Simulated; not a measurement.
Geometry relaxation, with input and output: Ti₃AlC₂ (part 1 of 2)

System: Ti₃AlC₂ (P6₃/mmc, 12 atoms in the cell).
Method: DFT r2SCAN, scalar-relativistic, plane waves, PAW, no spin polarisation.

The structure derives from an entry of the Crystallography Open Database.

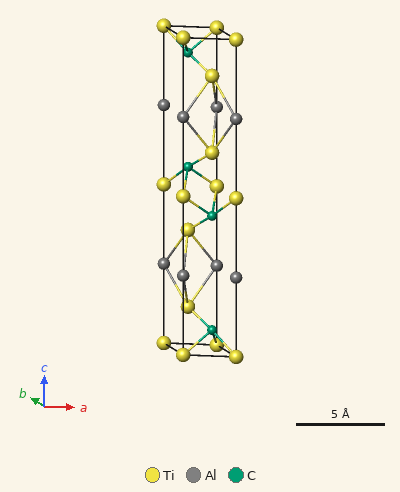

Fig. 1: The structure as given in the input (ball-and-stick view of the cell of the calculation, seen slightly off an axis). An atom can appear more than once, as a periodic image.

**Input**
```yaml
crystal:
  lattice:
    - [3.072, 0.0, 0.0]
    - [-1.536, 2.6604300404, 0.0]
    - [0.0, 0.0, 18.73]
  atoms:
    - { symbol: Ti, position: [0.0, 0.0, 0.0] }
    - { symbol: Ti, position: [0.0, 0.0, 0.5] }
    - { symbol: Ti, position: [0.3333333333, 0.6666666667, 0.129] }
    - { symbol: Ti, position: [0.6666666667, 0.3333333333, 0.629] }
    - { symbol: Ti, position: [0.3333333333, 0.6666666667, 0.371] }
    - { symbol: Ti, position: [0.6666666667, 0.3333333333, 0.871] }
    - { symbol: Al, position: [0.0, 0.0, 0.25] }
    - { symbol: Al, position: [0.0, 0.0, 0.75] }
    - { symbol: C, position: [0.3333333333, 0.6666666667, 0.5701] }
    - { symbol: C, position: [0.6666666667, 0.3333333333, 0.0701] }
    - { symbol: C, position: [0.3333333333, 0.6666666667, 0.9299] }
    - { symbol: C, position: [0.6666666667, 0.3333333333, 0.4299] }
basis:
  ecutwfc: 500
kpoints:
  mp_grid: { grid: [9, 9, 1] }
hamiltonian:
  xc: r2scan
scf:
  occupations: { method: gaussian, width: 0.1 }
output:
  forces: true
  stress: true
  eigenvalues: true
relax:
  adjacent_minimum: "off"
  f_tol: 0.05
  max_steps: 80
  cell: { stress_tol: 0.5 }
```

Run on 4 threads of Intel Xeon @ 2.50GHz (Skylake/Cascade Lake), 189 GiB of memory available, shared host.

Run as:
```bash
dft run input.yaml --threads 4 --pin off --max-ram 10240MiB --backend cpu --events-out ev --progress --plain --runs-dir out
```

**Log**
```
Engine: dft, x86_64-unknown-linux-gnu
Pseudopotentials: kind: paw
Pseudopotential: Ti, paw, valence charge 12, recommended cutoff 500 eV (meta_gga), Ti.paw
Pseudopotential: Al, paw, valence charge 3, recommended cutoff 500 eV (meta_gga), Al.paw
Pseudopotential: C, paw, valence charge 4, recommended cutoff 500 eV (meta_gga), C.paw
Functional definition: r2SCAN
  parameter k0 = 0.174
  parameter k1 = 0.065
  parameter a1 = 4.9479
  exchange = r2scan_x(k0 = k0, k1 = k1, a1 = a1)
  correlation = r2scan_c
Crystal: 12 atoms, lattice volume = 153.077 Å³
Basis set: ecut = 500 eV, 3909 PW (Γ), exchange–correlation on 96×96×576 points (64 copies of the dense FFT grid, shifted against one another)
Bands: 59, of which v1, the nominal top of the filled ones, is band 47 counted from 1 (46 counted from 0)
Symmetry: 24 space group operations
Space group: P63/mmc (ITA 194), of the structure as read, at distance tolerance 5.3e-5 Å
k-points: 12 of 81
Non-local potential: Ti, projectors of the file, l = 0: 3, l = 1: 2, l = 2: 3, l = 3: 1
Non-local potential: Al, projectors of the file, l = 0: 2, l = 1: 2, l = 2: 1
Non-local potential: C, projectors of the file, l = 0: 2, l = 1: 2, l = 2: 1
PAW form: soft (Blöchl's): semilocal exchange-correlation on the pseudo side does not see the compensation charge
PAW frozen core: Ti, regenerated for the run's functional (the file was generated under x = pbe(κ = 0.804, μ = 0.2195149727645171), c = pbe(β = 0.06672455060314922))
PAW frozen core: Al, regenerated for the run's functional (the file was generated under x = pbe(κ = 0.804, μ = 0.2195149727645171), c = pbe(β = 0.06672455060314922))
PAW frozen core: C, regenerated for the run's functional (the file was generated under x = pbe(κ = 0.804, μ = 0.2195149727645171), c = pbe(β = 0.06672455060314922))
PAW one-centre angular grid: Ti, 590 points (default); XC on 160 Gauss nodes
PAW one-centre angular grid: Al, 302 points (default); XC on 160 Gauss nodes
PAW one-centre angular grid: C, 302 points (default); XC on 239 of its mesh's 2573 points in the sphere
Initial density: superposition of atomic densities (neutral atoms: chi_scale 0, normalization atom), corrected by the library's trained network
Initial wavefunctions: pseudopotential atomic-orbital guess
Functional: x = r2scan, c = r2scan; τ floored in thin density (d = 2e-4 eV/Å³)
SCF iter   1: F=—  HF=-17124.138345 eV  |F-HF|=—  |Δ(HF+E_count)|=         —  Δρ=1.62e-2  dr2=4.62e-1  dr2_τ=6.16e-1  ethr=1.77e-3  ⟨swp⟩=5.1  Hψ=2828  notcnv=0  defer=4
preconditioner: auto → Kerker (q_TF=auto, 2.515 Å⁻¹)  [metal: Δε(μ)=0.100 eV  Ē_g=6.423 eV  σ=0.100 eV  W_gap=0.43  n_scr=44 (ndim 8)  ℏωp=20.4 eV  f_vac=0.000  D(μ)=4.01/eV (n_scr^D=12)]
SCF iter   2: F=—  HF=-17124.344247 eV  |F-HF|=—  |Δ(HF+E_count)|=   2.06e-1  Δρ=4.53e-3  dr2=2.08e-2  dr2_τ=9.24e-3  ethr=4.92e-4  ⟨swp⟩=3.4  Hψ=1466  notcnv=0  defer=71
SCF iter   3: F=—  HF=-17124.350164 eV  |F-HF|=—  |Δ(HF+E_count)|=   5.92e-3  Δρ=2.71e-3  dr2=6.96e-3  dr2_τ=5.18e-4  ethr=2.21e-5  ⟨swp⟩=2.0  Hψ=697  notcnv=0  defer=71
SCF iter   4: F=—  HF=-17124.353955 eV  |F-HF|=—  |Δ(HF+E_count)|=   3.79e-3  Δρ=1.10e-3  dr2=4.91e-3  dr2_τ=1.66e-4  ethr=7.40e-6  ⟨swp⟩=2.5  Hψ=1069  notcnv=0  defer=71
SCF iter   5: F=—  HF=-17124.353670 eV  |F-HF|=—  |Δ(HF+E_count)|=   2.85e-4  Δρ=3.22e-4  dr2=4.71e-4  dr2_τ=6.69e-6  ethr=5.22e-6  ⟨swp⟩=2.0  Hψ=761  notcnv=0  defer=71
SCF iter   6: F=—  HF=-17124.353687 eV  |F-HF|=—  |Δ(HF+E_count)|=   1.70e-5  Δρ=1.49e-4  dr2=1.00e-4  dr2_τ=4.79e-6  ethr=5.01e-7  ⟨swp⟩=2.0  Hψ=909  notcnv=0  defer=71
SCF iter   7: F=—  HF=-17124.353655 eV  |F-HF|=—  |Δ(HF+E_count)|=   3.18e-5  Δρ=6.79e-5  dr2=2.41e-5  dr2_τ=2.21e-7  ethr=1.06e-7  ⟨swp⟩=1.7  Hψ=751  notcnv=0  defer=71
SCF iter   8: F=—  HF=-17124.353655 eV  |F-HF|=—  |Δ(HF+E_count)|=   6.32e-7  Δρ=1.13e-5  dr2=2.82e-7  dr2_τ=1.14e-8  ethr=2.56e-8  ⟨swp⟩=2.0  Hψ=834  notcnv=0  defer=71
SCF iter   9: F=-17124.353655 eV  HF=-17124.353655 eV  |F-HF|=7.75e-10  |Δ(HF+E_count)|=   3.45e-8  Δρ=2.70e-6  dr2=1.15e-8  dr2_τ=6.34e-10  ethr=1.06e-10  ⟨swp⟩=10.8  Hψ=2940  notcnv=0
SCF 1 converged in 9 iterations: F = -17124.353655 eV  dr2 = 1.15e-8
  greatest PAW one-centre occupation: 1.001 electrons in one spin orbital (limit 2), on the Ti atom at site 1 (counted from 0), in its partial waves of l = 1
relax step   1: F+E_penalty+E_count = -17124.35365460 eV  Δ(F+E_penalty+E_count) = +0.000e0 eV  max|allowed force component| = 6.243e-1 eV/Å  Δτ_max = 0.0000 Å  P = -2.633 GPa  Ω = 153.077 Å³  (9 SCF iters, dr2 threshold 1.00e-7 eV, accepted)
Crystal: 12 atoms, lattice volume = 153.764 Å³
Basis set: ecut = 500 eV, 3919 PW (Γ), exchange–correlation on 96×96×576 points (64 copies of the dense FFT grid, shifted against one another)
Initial density: handed on by an earlier stage of this run
Initial wavefunctions: those handed on with the density
iter 1 solved again at ethr=1.13e-3 eV; its pass at ethr=3.10e-3 eV (dr2=1.06e0 eV) is discarded
SCF iter   1: F=—  HF=-17123.881081 eV  |F-HF|=—  |Δ(HF+E_count)|=         —  Δρ=1.08e-2  dr2=1.09e0  dr2_τ=1.20e0  ethr=1.13e-3  ⟨swp⟩=1.3  Hψ=3443  notcnv=0
preconditioner: auto → Kerker (q_TF=auto, 2.513 Å⁻¹)  [metal: Δε(μ)=0.074 eV  Ē_g=6.328 eV  σ=0.100 eV  W_gap=0.35  n_scr=44 (ndim 8)  ℏωp=20.3 eV  f_vac=0.000  D(μ)=5.59/eV (n_scr^D=56)]
SCF iter   2: F=—  HF=-17124.372307 eV  |F-HF|=—  |Δ(HF+E_count)|=   4.91e-1  Δρ=5.83e-3  dr2=2.45e-1  dr2_τ=5.50e-3  ethr=1.13e-3  ⟨swp⟩=3.2  Hψ=983  notcnv=0  defer=1
SCF iter   3: F=—  HF=-17124.355245 eV  |F-HF|=—  |Δ(HF+E_count)|=   1.71e-2  Δρ=3.46e-3  dr2=1.60e-1  dr2_τ=2.24e-3  ethr=2.61e-4  ⟨swp⟩=2.6  Hψ=979  notcnv=0  defer=15
SCF iter   4: F=—  HF=-17124.342632 eV  |F-HF|=—  |Δ(HF+E_count)|=   1.26e-2  Δρ=1.28e-3  dr2=5.80e-3  dr2_τ=1.38e-4  ethr=1.70e-4  ⟨swp⟩=2.2  Hψ=851  notcnv=0  defer=17
SCF iter   5: F=—  HF=-17124.341800 eV  |F-HF|=—  |Δ(HF+E_count)|=   8.32e-4  Δρ=5.47e-4  dr2=1.24e-3  dr2_τ=3.99e-5  ethr=6.17e-6  ⟨swp⟩=2.1  Hψ=915  notcnv=0  defer=17
SCF iter   6: F=—  HF=-17124.341739 eV  |F-HF|=—  |Δ(HF+E_count)|=   6.04e-5  Δρ=2.08e-4  dr2=7.05e-5  dr2_τ=7.42e-6  ethr=1.31e-6  ⟨swp⟩=2.0  Hψ=812  notcnv=0  defer=17
SCF iter   7: F=—  HF=-17124.341737 eV  |F-HF|=—  |Δ(HF+E_count)|=   2.53e-6  Δρ=8.45e-5  dr2=1.15e-5  dr2_τ=1.34e-6  ethr=7.50e-8  ⟨swp⟩=2.0  Hψ=957  notcnv=0  defer=23
SCF iter   8: F=-17124.341740 eV  HF=-17124.341740 eV  |F-HF|=5.01e-7  |Δ(HF+E_count)|=   3.13e-6  Δρ=2.92e-5  dr2=1.20e-6  dr2_τ=5.76e-8  ethr=1.28e-9  ⟨swp⟩=10.2  Hψ=3291  notcnv=0
the search or the solves at the SCF's close seem to have found levels that the self-consistency loop had missed (the run counts 1). By its estimate they hold under 1e-12 electrons; where the run keeps them, the occupations were computed again with them
SCF 2 converged in 8 iterations: F = -17124.341740 eV  dr2 = 1.20e-6
relax step   2: F+E_penalty+E_count = -17124.34174046 eV  Δ(F+E_penalty+E_count) = +1.191e-2 eV  max|allowed force component| = 3.758e-1 eV/Å  Δτ_max = 0.0686 Å  P = -0.943 GPa  Ω = 153.764 Å³  energy of the carried Pulay correction = -2.907e-4 eV  (8 SCF iters, dr2 threshold 1.20e-6 eV, rejected (line search))
Crystal: 12 atoms, lattice volume = 152.230 Å³
Basis set: ecut = 500 eV, 3895 PW (Γ), exchange–correlation on 96×96×576 points (64 copies of the dense FFT grid, shifted against one another)
iter 1 solved again at ethr=2.81e-4 eV; its pass at ethr=3.10e-3 eV (dr2=2.65e-1 eV) is discarded
SCF iter   1: F=—  HF=-17124.264917 eV  |F-HF|=—  |Δ(HF+E_count)|=         —  Δρ=5.47e-3  dr2=2.73e-1  dr2_τ=3.22e-1  ethr=2.81e-4  ⟨swp⟩=1.2  Hψ=3268  notcnv=0
preconditioner: auto → Resta (q_TF=auto, 2.518 Å⁻¹)  ε∞=11.5  [insulator: Δε(μ)=0.110 eV  Ē_g=6.304 eV  σ=0.100 eV  W_gap=0.50  n_scr=44 (ndim 8)  ℏωp=20.4 eV  f_vac=0.000  D(μ)=3.97/eV (n_scr^D=12)  ε∞_Penn≈11.5]
SCF iter   2: F=—  HF=-17124.413160 eV  |F-HF|=—  |Δ(HF+E_count)|=   1.48e-1  Δρ=3.78e-3  dr2=2.53e-2  dr2_τ=2.87e-3  ethr=2.81e-4  ⟨swp⟩=3.2  Hψ=1043  notcnv=0
preconditioner: auto → Kerker (q_TF=auto, 2.518 Å⁻¹)  [metal: Δε(μ)=0.044 eV  Ē_g=6.315 eV  σ=0.100 eV  W_gap=0.24  n_scr=44 (ndim 8)  ℏωp=20.4 eV  f_vac=0.000  D(μ)=4.06/eV (n_scr^D=12)]
SCF iter   3: F=—  HF=-17124.410980 eV  |F-HF|=—  |Δ(HF+E_count)|=   2.18e-3  Δρ=1.47e-3  dr2=1.78e-2  dr2_τ=2.79e-4  ethr=2.69e-5  ⟨swp⟩=2.4  Hψ=1072  notcnv=0  defer=9
SCF iter   4: F=—  HF=-17124.409663 eV  |F-HF|=—  |Δ(HF+E_count)|=   1.32e-3  Δρ=4.43e-4  dr2=4.94e-4  dr2_τ=1.43e-5  ethr=1.89e-5  ⟨swp⟩=2.0  Hψ=767  notcnv=0  defer=9
SCF iter   5: F=—  HF=-17124.409619 eV  |F-HF|=—  |Δ(HF+E_count)|=   4.39e-5  Δρ=1.88e-4  dr2=1.38e-4  dr2_τ=8.78e-6  ethr=5.26e-7  ⟨swp⟩=2.0  Hψ=932  notcnv=0  defer=9
SCF iter   6: F=—  HF=-17124.409610 eV  |F-HF|=—  |Δ(HF+E_count)|=   8.83e-6  Δρ=7.12e-5  dr2=1.58e-5  dr2_τ=5.60e-7  ethr=1.47e-7  ⟨swp⟩=2.1  Hψ=867  notcnv=0  defer=9
SCF iter   7: F=—  HF=-17124.409611 eV  |F-HF|=—  |Δ(HF+E_count)|=   5.66e-7  Δρ=2.66e-5  dr2=8.20e-7  dr2_τ=4.58e-8  ethr=1.68e-8  ⟨swp⟩=2.0  Hψ=904  notcnv=0  defer=9
SCF iter   8: F=—  HF=-17124.409603 eV  |F-HF|=—  |Δ(HF+E_count)|=   7.56e-6  Δρ=9.08e-6  dr2=1.53e-7  dr2_τ=5.22e-9  ethr=8.73e-10  ⟨swp⟩=2.0  Hψ=979  notcnv=0  defer=9
SCF iter   9: F=-17124.409603 eV  HF=-17124.409603 eV  |F-HF|=3.02e-10  |Δ(HF+E_count)|=   5.50e-8  Δρ=1.91e-6  dr2=6.70e-9  dr2_τ=2.31e-10  ethr=1.28e-11  ⟨swp⟩=7.8  Hψ=3096  notcnv=0
SCF 3 converged in 9 iterations: F = -17124.409603 eV  dr2 = 6.70e-9
  greatest PAW one-centre occupation: 1.001 electrons in one spin orbital (limit 2), on the Ti atom at site 0 (counted from 0), in its partial waves of l = 1
relax step   3: F+E_penalty+E_count = -17124.40960309 eV  Δ(F+E_penalty+E_count) = -5.595e-2 eV  max|allowed force component| = 7.246e-2 eV/Å  Δτ_max = 0.0335 Å  P = -0.396 GPa  Ω = 152.230 Å³  energy of the carried Pulay correction = +3.607e-4 eV  (9 SCF iters, accepted)
Crystal: 12 atoms, lattice volume = 151.987 Å³
iter 1 solved again at ethr=1.81e-6 eV; its pass at ethr=3.10e-3 eV (dr2=1.70e-3 eV) is discarded
SCF iter   1: F=—  HF=-17124.409642 eV  |F-HF|=—  |Δ(HF+E_count)|=         —  Δρ=4.89e-4  dr2=1.36e-3  dr2_τ=1.68e-3  ethr=1.81e-6  ⟨swp⟩=2.0  Hψ=2620  notcnv=0
preconditioner: auto → Kerker (q_TF=auto, 2.518 Å⁻¹)  [metal: Δε(μ)=0.041 eV  Ē_g=6.326 eV  σ=0.100 eV  W_gap=0.23  n_scr=44 (ndim 8)  ℏωp=20.4 eV  f_vac=0.000  D(μ)=4.20/eV (n_scr^D=12)]
SCF iter   2: F=—  HF=-17124.410568 eV  |F-HF|=—  |Δ(HF+E_count)|=   9.26e-4  Δρ=2.53e-4  dr2=5.66e-4  dr2_τ=3.94e-6  ethr=1.45e-6  ⟨swp⟩=2.3  Hψ=1119  notcnv=0
SCF iter   3: F=—  HF=-17124.410510 eV  |F-HF|=—  |Δ(HF+E_count)|=   5.86e-5  Δρ=9.18e-5  dr2=4.97e-5  dr2_τ=1.43e-6  ethr=6.02e-7  ⟨swp⟩=2.0  Hψ=863  notcnv=0
SCF iter   4: F=—  HF=-17124.410475 eV  |F-HF|=—  |Δ(HF+E_count)|=   3.43e-5  Δρ=4.77e-5  dr2=1.07e-5  dr2_τ=4.07e-7  ethr=5.29e-8  ⟨swp⟩=2.2  Hψ=950  notcnv=0
SCF iter   5: F=—  HF=-17124.410475 eV  |F-HF|=—  |Δ(HF+E_count)|=   5.62e-7  Δρ=4.46e-5  dr2=1.01e-5  dr2_τ=3.42e-7  ethr=1.14e-8  ⟨swp⟩=2.1  Hψ=1046  notcnv=0
SCF iter   6: F=-17124.410474 eV  HF=-17124.410474 eV  |F-HF|=1.27e-8  |Δ(HF+E_count)|=   7.84e-7  Δρ=1.03e-5  dr2=1.45e-7  dr2_τ=6.71e-9  ethr=3.49e-10  ⟨swp⟩=5.9  Hψ=2832  notcnv=0
SCF 4 converged in 6 iterations: F = -17124.410474 eV  dr2 = 1.45e-7
relax step   4: F+E_penalty+E_count = -17124.41047401 eV  Δ(F+E_penalty+E_count) = -8.709e-4 eV  max|allowed force component| = 2.449e-2 eV/Å  Δτ_max = 0.0024 Å  P = +0.016 GPa  Ω = 151.987 Å³  energy of the carried Pulay correction = +4.644e-4 eV  (6 SCF iters, dr2 threshold 3.28e-7 eV, accepted)
Initial wavefunctions: pseudopotential atomic-orbital guess (no wavefunctions were taken with the density)
iter 1 solved again at ethr=2.13e-7 eV; its pass at ethr=3.10e-3 eV (dr2=2.00e-4 eV) is discarded
SCF iter   1: F=—  HF=-17124.410050 eV  |F-HF|=—  |Δ(HF+E_count)|=         —  Δρ=1.97e-5  dr2=2.03e-7  dr2_τ=4.67e-7  ethr=2.13e-7  ⟨swp⟩=3.1  Hψ=4401  notcnv=0
preconditioner: auto → Kerker (q_TF=auto, 2.518 Å⁻¹)  [metal: Δε(μ)=0.038 eV  Ē_g=6.322 eV  σ=0.100 eV  W_gap=0.21  n_scr=44 (ndim 8)  ℏωp=20.4 eV  f_vac=0.000  D(μ)=4.18/eV (n_scr^D=12)]
SCF iter   2: F=—  HF=-17124.410034 eV  |F-HF|=—  |Δ(HF+E_count)|=   1.58e-5  Δρ=1.13e-5  dr2=9.11e-8  dr2_τ=2.28e-8  ethr=2.15e-10  ⟨swp⟩=2.2  Hψ=976  notcnv=0
SCF iter   3: F=—  HF=-17124.410034 eV  |F-HF|=—  |Δ(HF+E_count)|=   6.03e-8  Δρ=2.68e-6  dr2=1.65e-8  dr2_τ=9.29e-10  ethr=9.69e-11  ⟨swp⟩=2.0  Hψ=981  notcnv=0
SCF iter   4: F=-17124.410034 eV  HF=-17124.410034 eV  |F-HF|=4.95e-9  |Δ(HF+E_count)|=  1.06e-10  Δρ=1.04e-6  dr2=7.30e-9  dr2_τ=1.17e-10  ethr=1.28e-11  ⟨swp⟩=6.3  Hψ=2452  notcnv=0
SCF 5 converged in 4 iterations: F = -17124.410034 eV  dr2 = 7.30e-9
relax step   5: F+E_penalty+E_count = -17124.41003378 eV  Δ(F+E_penalty+E_count) = +4.402e-4 eV  max|allowed force component| = 2.456e-2 eV/Å  Δτ_max = 0.0000 Å  P = +0.015 GPa  Ω = 151.987 Å³  stress off target by 3.32e-2 GPa  SCF on the basis re-selected at this cell (its energy is not comparable with the rows above)  (4 SCF iters)
```

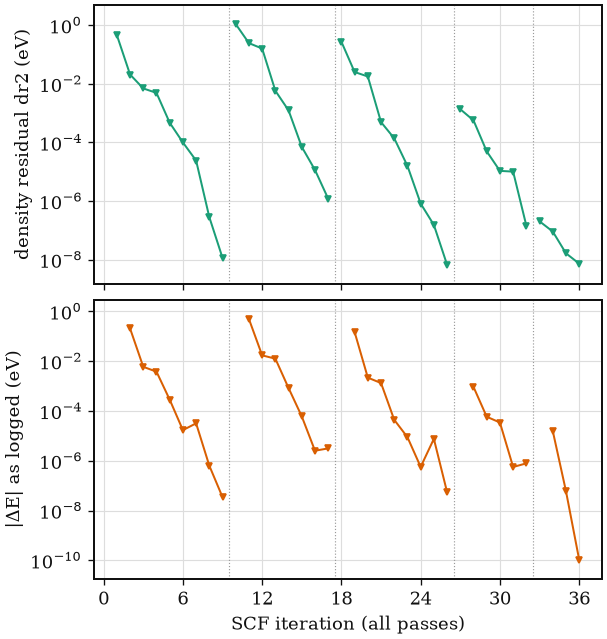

Fig. 2: Convergence of the self-consistent field: density residual dr2 and size of the energy change against the SCF iteration. The dotted lines part the SCF passes of the relaxation: geometry steps, rejected trials and re-solves on a re-selected basis. The 5 passes take 4 to 9 iterations each, 36 in all.

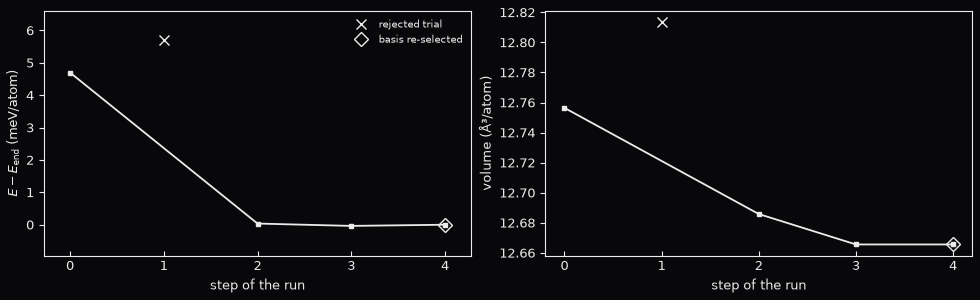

Fig. 3: Progress of the relaxation, step by step (the first geometry is step 0 here and step 1 in the log).

Run time: the r2SCAN cell relaxation behind this (12 atoms in its input) took 47 s on 4 threads of Intel Xeon at 2.5 GHz (Skylake/Cascade Lake). The machine was shared, and the program was a development build.
